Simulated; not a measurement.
**Run report: SiH4, single-point calculation**

SiH4, computed with RHF-CCSD(T), frozen core/def2-QZVPP.

The geometry comes from this level: PBE0-D4/def2-TZVP.

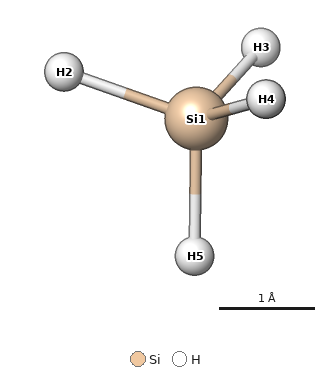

The structure (ball-and-stick view, seen at a tilt; atoms are numbered from 1 in the order of the input). Bond lengths as drawn: H–Si 1.48 Å.

The input
```yaml
crystal:
  periodic: [false, false, false]
  atoms:
    - {symbol: Si, position_ang: [1.300109, -0.618222, 0.039694]}
    - {symbol: H, position_ang: [0.273457, 0.293436, 0.603952]}
    - {symbol: H, position_ang: [2.185252, 0.141263, -0.878686]}
    - {symbol: H, position_ang: [2.109890, -1.195685, 1.141856]}
    - {symbol: H, position_ang: [0.631913, -1.712214, -0.708819]}
basis:
  gaussian: {orbitals: "def2-QZVPP.json"}
correlation: {method: ccsd_t}
```

Hardware: 8 threads of Oxide Virtual Turin-like, 27 GiB of memory available, shared host.

Launched with:
```bash
dft run in.yaml --threads 8 --pin off --events-out ev --progress --plain --max-ram 19148MiB
```

The program's output
```
Functional definition: HF
  name "HF"
  cite "Fock, Z. Phys. 61, 126 (1930) doi:10.1007/BF01340294"
  parent pbe
  exchange = exact_x
  correlation = 0
1096 factors; integrals over basis functions are off by at most 4.7e-4 eV
mean field evaluation 1: about -7925.1105 eV, gradient 1.0e1 eV
mean field evaluation 2: about -7925.1111 eV, gradient 1.0e1 eV
mean field evaluation 4: about -7925.8009 eV, gradient 3.7e-1 eV
mean field evaluation 8: about -7925.8013 eV, gradient 3.2e-5 eV
mean field evaluation 16: about -7925.7995 eV, gradient 3.7e-1 eV
mean field -7925.80126068 eV, -291.2678240289 hartree, gradient 2.1e-6 eV, S^2 0.000000; 0 other end points of the search recorded, 0 dependent functions left out
5 core orbitals not correlated: weight in the atoms' cores, before any rotation towards them, 1.000 or more for the frozen orbitals, at most 0.000 for the correlated occupied ones
reference -7925.80126068 eV, -291.2678240289 hartree; 4, 4 occupied and 181, 181 virtual orbitals, 1096 factors
second order -4.16786219 eV of doubles, -0.00000000 eV of singles
cycle   1  -4.69513356 eV  change   -5.3e-1 eV  update   5.4e-2
cycle   2  -4.91408562 eV  change   -2.2e-1 eV  update   1.9e-2
cycle   3  -4.91969899 eV  change   -5.6e-3 eV  update   4.5e-3
cycle   4  -4.91771754 eV  change    2.0e-3 eV  update   1.6e-3
cycle   5  -4.91754487 eV  change    1.7e-4 eV  update   4.4e-4
cycle   6  -4.91748824 eV  change    5.7e-5 eV  update   9.4e-5
cycle   7  -4.91749936 eV  change   -1.1e-5 eV  update   2.0e-5
cycle   8  -4.91750776 eV  change   -8.4e-6 eV  update   4.9e-6
```

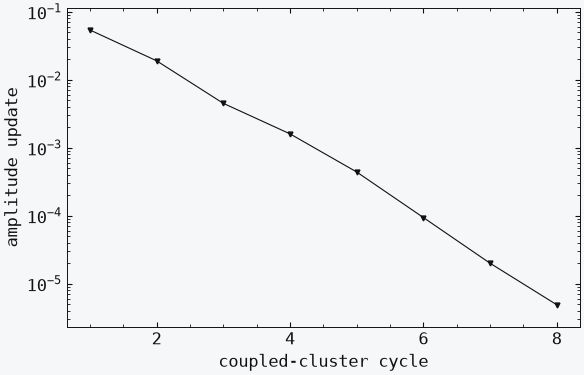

Convergence of the coupled-cluster equations: amplitude update against the coupled-cluster cycle. The residual falls at every step.

```
perturbative correction -0.11694269 eV, -0.0042975645 hartree
Total energy: -7930.83571113 eV, -291.4528366703 hartree
```

Results in brief

```csv
quantity,value
outcome,converged
total energy,−7930.8357 eV
mean-field energy,−7925.8013 eV
CCSD correlation,−4.9175 eV
(T) correction,−0.1169 eV
T1 diagnostic,0.011
SCF solution under orbital rotations,stable
wall time,3.1 s (CPU time 18 s)
peak memory,1.9 GiB
```
